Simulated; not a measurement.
# Geometry relaxation, with input and output: HF

System: HF.
Method: RKS PBE0-D4/def2-TZVP.

Figures and captions count atoms from 1; the log counts them from 0 in places.

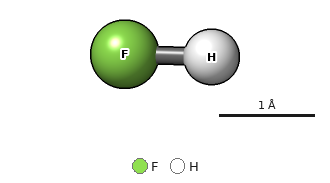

Fig. 1: The starting structure (ball-and-stick view, seen at a tilt).

Input
```yaml
crystal:
  periodic: [false, false, false]
  atoms:
    - {symbol: F, position_ang: [2.495369, 0.721759, -0.579618]}
    - {symbol: H, position_ang: [2.202752, -0.155892, -0.438275]}
basis:
  gaussian: {orbitals: def2-TZVP}
hamiltonian: {xc: pbe0, dispersion: d4}
relax: {f_tol: 0.005, max_steps: 200}
```

Hardware: 8 threads of Arm Neoverse V1, 23 GiB of memory available, shared host.

Run as:
```bash
dft run in.yaml --threads 8 --pin off --events-out ev --progress --plain --max-ram 19148MiB
```

Log
```
Functional definition: PBE0
  name "PBE0"
  cite "Adamo & Barone, J. Chem. Phys. 110, 6158 (1999) doi:10.1063/1.478522"
  cite "Perdew, Burke & Ernzerhof, Phys. Rev. Lett. 77, 3865 (1996) doi:10.1103/PhysRevLett.77.3865"
  parent pbe
  parameter a = 0.25
  parameter kappa = 0.804
  parameter beta = 0.06672455060314922
  exchange = (1 - a)*pbe_x(kappa = kappa, mu = beta*pi^2/3) + a*exact_x
  correlation = pbe_c(beta = beta)
200 factors; their error is unknown
mean field evaluation 1: about -2730.4131 eV, gradient 3.1e1 eV
mean field evaluation 2: about -2729.0967 eV, gradient 4.6e1 eV
mean field evaluation 4: about -2731.7817 eV, gradient 1.3e-1 eV
mean field evaluation 8: about -2731.7944 eV, gradient 1.1e-2 eV
mean field -2731.79437401 eV, -100.3915915682 hartree, gradient 6.9e-6 eV, S^2 0.000000; 0 other end points of the search recorded, 0 dependent functions left out
the calculation of the forces begins
reference -2731.79438268 eV, -100.3915918868 hartree; 5, 5 occupied and 32, 32 virtual orbitals, 200 factors
relax step   1: F+E_penalty+E_count = -2731.79589249 eV  Δ(F+E_penalty+E_count) = +0.000e0 eV  max|allowed force component| = 8.511e-1 eV/Å  Δτ_max = 0.0000 Å  (21 SCF iters, accepted)
these checks for a lower state are left out or cut short: starts, cluster_reference, orbital_swaps, neighbouring_geometries, increment
200 factors; their error is unknown
mean field evaluation 16: about -2731.7887 eV, gradient 1.7e-3 eV
mean field -2731.80136580 eV, -100.3918485117 hartree, gradient 2.4e-5 eV, S^2 0.000000; 0 other end points of the search recorded, 0 dependent functions left out
the calculation of the forces begins
reference -2731.80137429 eV, -100.3918488236 hartree; 5, 5 occupied and 32, 32 virtual orbitals, 200 factors
relax step   2: F+E_penalty+E_count = -2731.80288019 eV  Δ(F+E_penalty+E_count) = -6.988e-3 eV  max|allowed force component| = 1.871e-1 eV/Å  Δτ_max = 0.0063 Å  (25 SCF iters, accepted)
these checks for a lower state are left out or cut short: starts, cluster_reference, orbital_swaps, neighbouring_geometries, increment
200 factors; their error is unknown
mean field -2731.80169943 eV, -100.3918607724 hartree, gradient 2.5e-5 eV, S^2 0.000000; 0 other end points of the search recorded, 0 dependent functions left out
the calculation of the forces begins
reference -2731.80170787 eV, -100.3918610824 hartree; 5, 5 occupied and 32, 32 virtual orbitals, 200 factors
relax step   3: F+E_penalty+E_count = -2731.80321268 eV  Δ(F+E_penalty+E_count) = -3.325e-4 eV  max|allowed force component| = 7.890e-3 eV/Å  Δτ_max = 0.0017 Å  (25 SCF iters, accepted)
these checks for a lower state are left out or cut short: starts, cluster_reference, orbital_swaps, neighbouring_geometries, increment
200 factors; their error is unknown
mean field evaluation 32: about -2731.7890 eV, gradient 2.0e-5 eV
mean field -2731.80169962 eV, -100.3918607795 hartree, gradient 2.5e-5 eV, S^2 0.000000; 0 other end points of the search recorded, 0 dependent functions left out
the calculation of the forces begins
reference -2731.80170806 eV, -100.3918610896 hartree; 5, 5 occupied and 32, 32 virtual orbitals, 200 factors
relax step   4: F+E_penalty+E_count = -2731.80321295 eV  Δ(F+E_penalty+E_count) = -2.729e-7 eV  max|allowed force component| = 5.751e-3 eV/Å  Δτ_max = 0.0001 Å  (25 SCF iters, accepted)
these checks for a lower state are left out or cut short: starts, cluster_reference, orbital_swaps, neighbouring_geometries, increment
200 factors; their error is unknown
mean field -2731.80169997 eV, -100.3918607921 hartree, gradient 2.5e-5 eV, S^2 0.000000; 0 other end points of the search recorded, 0 dependent functions left out
the calculation of the forces begins
reference -2731.80170840 eV, -100.3918611022 hartree; 5, 5 occupied and 32, 32 virtual orbitals, 200 factors
relax step   5: F+E_penalty+E_count = -2731.80321326 eV  Δ(F+E_penalty+E_count) = -3.099e-7 eV  max|allowed force component| = 1.122e-6 eV/Å  Δτ_max = 0.0001 Å  (25 SCF iters, accepted)
200 factors; their error is unknown
mean field evaluation 64: about -2731.8017 eV, gradient 1.7e-4 eV
```

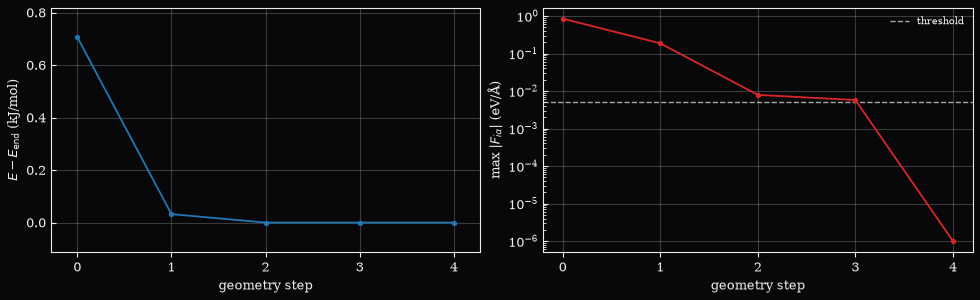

Fig. 2: Progress of the relaxation, step by step (the first geometry is step 0 here and step 1 in the log). The largest moves after the best rigid fit, 0.008 Å, are those of F1 and H2. Largest moves by element: H 0.008 Å, F 0.008 Å. Among the contacts that change: F1–H2 0.936 → 0.920 Å. Over 4 geometry steps the energy falls by 0.71 kJ/mol. The largest force component goes from 0.85 to under 0.0001 eV/Å. (Atoms are counted from 1 in the order of the input.)

```
mean field -2731.80169997 eV, -100.3918607921 hartree, gradient 2.5e-5 eV, S^2 0.000000; 1 other end points of the search recorded, 0 dependent functions left out
the calculation of the forces begins
reference -2731.80170840 eV, -100.3918611022 hartree; 5, 5 occupied and 32, 32 virtual orbitals, 200 factors
Total energy: -2731.80322170 eV, -100.3919167147 hartree
Atom 0 at     2.492895     0.714337    -0.578423 Å, force    -0.000000    -0.000001     0.000000 eV/Å
Atom 1 at     2.205226    -0.148470    -0.439470 Å, force     0.000000     0.000001    -0.000000 eV/Å
Dipole moment:    -0.125324    -0.375885     0.060535 e Å
```

Trajectory as extended XYZ (Å, eV, eV/Å), 5 frames, from step=1 to step=5
```
2
Properties=species:S:1:pos:R:3:forces:R:3 step=1 energy=-2731.79589
F     2.4954    0.7218   -0.5796   -0.2838  -0.8511   0.1371
H     2.2028   -0.1559   -0.4383    0.2838   0.8511  -0.1371
2
Properties=species:S:1:pos:R:3:forces:R:3 step=2 energy=-2731.80288
F     2.4934    0.7159   -0.5787   -0.0624  -0.1871   0.0301
H     2.2047   -0.1500   -0.4392    0.0624   0.1871  -0.0301
2
Properties=species:S:1:pos:R:3:forces:R:3 step=3 energy=-2731.80321
F     2.4929    0.7143   -0.5784    0.0026   0.0079  -0.0013
H     2.2052   -0.1484   -0.4395   -0.0026  -0.0079   0.0013
2
Properties=species:S:1:pos:R:3:forces:R:3 step=4 energy=-2731.80321
F     2.4929    0.7144   -0.5784   -0.0019  -0.0058   0.0009
H     2.2052   -0.1485   -0.4395    0.0019   0.0058  -0.0009
2
Properties=species:S:1:pos:R:3:forces:R:3 step=5 energy=-2731.80321
F     2.4929    0.7143   -0.5784    0.0000   0.0000   0.0000
H     2.2052   -0.1485   -0.4395    0.0000   0.0000   0.0000
```

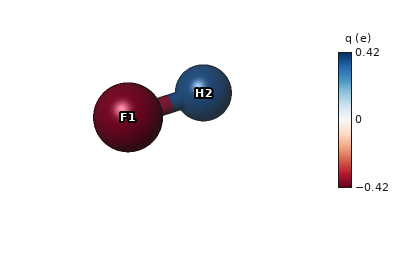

Fig. 3: Mulliken charges, as the colour of each atom (ball-and-stick view, seen at a tilt; atoms are numbered from 1 in the order of the input; Mulliken charges depend strongly on the basis). By element: F −0.40 and H +0.40 e.

Summary

| quantity | value |
| --- | --- |
| outcome | converged |
| total energy | −2731.8032 eV |
| mean-field energy | −2731.8017 eV |
| dispersion energy | −0.0015 eV |
| SCF solution under orbital rotations | stable |
| largest force (length of the vector) at the end | under 0.001 eV/Å |
| dipole moment | 1.93 D |
| peak memory | 0.58 GiB |

Timing: the PBE0-D4/def2-TZVP relaxation behind this (2 atoms in its input) needed 0.5 s of wall time on 8 threads of Arm Neoverse V1. The machine was shared, and the program was a development build.
